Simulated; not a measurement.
## Single-point calculation of CH$_{3}$NO

CH$_{3}$NO, computed with RKS PBE-D4/def2-TZVPPD.

The input adds 5 ghost centres (basis functions without nuclei or electrons, not drawn) at the places of a partner molecule, so the energy is that in the basis of the pair. The geometry: rigid move from PBE0-D4/def2-TZVP.

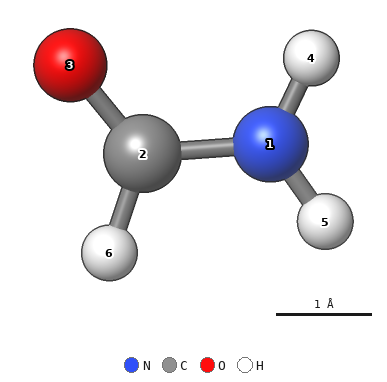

The input geometry (ball-and-stick view, seen on its broad side; atoms are numbered from 1 in the order of the input). Bond lengths as drawn: C–H 1.11 Å, C–N 1.35 Å, C–O 1.21 Å and H–N 1.00 to 1.01 Å.

## The input
```yaml
crystal:
  periodic: [false, false, false]
  atoms:
    - {symbol: N, position_ang: [-0.307483, -0.679895, 1.864862]}
    - {symbol: C, position_ang: [0.189465, 0.454545, 2.401085]}
    - {symbol: O, position_ang: [0.615743, 1.391018, 1.769581]}
    - {symbol: H, position_ang: [-0.341691, -0.779473, 0.863548]}
    - {symbol: H, position_ang: [-0.651174, -1.421008, 2.447163]}
    - {symbol: H, position_ang: [0.168907, 0.442899, 3.507916]}
basis:
  gaussian:
    orbitals: "def2-TZVPPD.json"
    ghost_atoms:
      - {symbol: C, position_ang: [0.052247, 0.094825, -2.050781]}
      - {symbol: H, position_ang: [-1.017608, -0.099566, -1.959051]}
      - {symbol: H, position_ang: [0.368829, 0.797581, -1.279544]}
      - {symbol: H, position_ang: [0.249054, 0.519348, -3.034764]}
      - {symbol: H, position_ang: [0.608308, -0.839025, -1.953207]}
hamiltonian: {xc: pbe, dispersion: d4}
```

Command:
```bash
dft run in.yaml --threads 4 --pin off --events-out ev --progress --plain --max-ram 9574MiB
```

## The program's output
```
Functional definition: PBE
  name "PBE"
  cite "Perdew, Burke & Ernzerhof, Phys. Rev. Lett. 77, 3865 (1996) doi:10.1103/PhysRevLett.77.3865"
  parent pbe
  parameter kappa = 0.804
  parameter beta = 0.06672455060314922
  exchange = pbe_x(kappa = kappa, mu = beta*pi^2/3)
  correlation = pbe_c(beta = beta)
1078 factors; their error is unknown
mean field evaluation 1: about -4611.0855 eV, gradient 7.0e1 eV
mean field evaluation 2: about -4568.7283 eV, gradient 1.5e2 eV
mean field evaluation 4: about -4619.5454 eV, gradient 1.6e1 eV
mean field evaluation 8: about -4619.9832 eV, gradient 4.2e-2 eV
mean field evaluation 16: about -4619.9703 eV, gradient 5.0e-5 eV
mean field -4619.97029179 eV, -169.7807766948 hartree, gradient 5.0e-5 eV, S^2 0.000000; 0 other end points of the search recorded, 0 dependent functions left out
reference -4619.97034089 eV, -169.7807784995 hartree; 12, 12 occupied and 258, 258 virtual orbitals, 1078 factors
Total energy: -4620.03032165 eV, -169.7829827517 hartree
```

## Key numbers

| quantity | value |
| --- | --- |
| outcome | converged |
| total energy | −4620.0303 eV |
| mean-field energy | −4619.9703 eV |
| dispersion energy | −0.0600 eV |
| SCF solution under orbital rotations | stable |
| hardware | 4 threads of AMD EPYC, 15 GiB of memory available, shared host |
| wall time | 0.7 s (CPU time 2.2 s) |
| peak memory | 0.58 GiB |
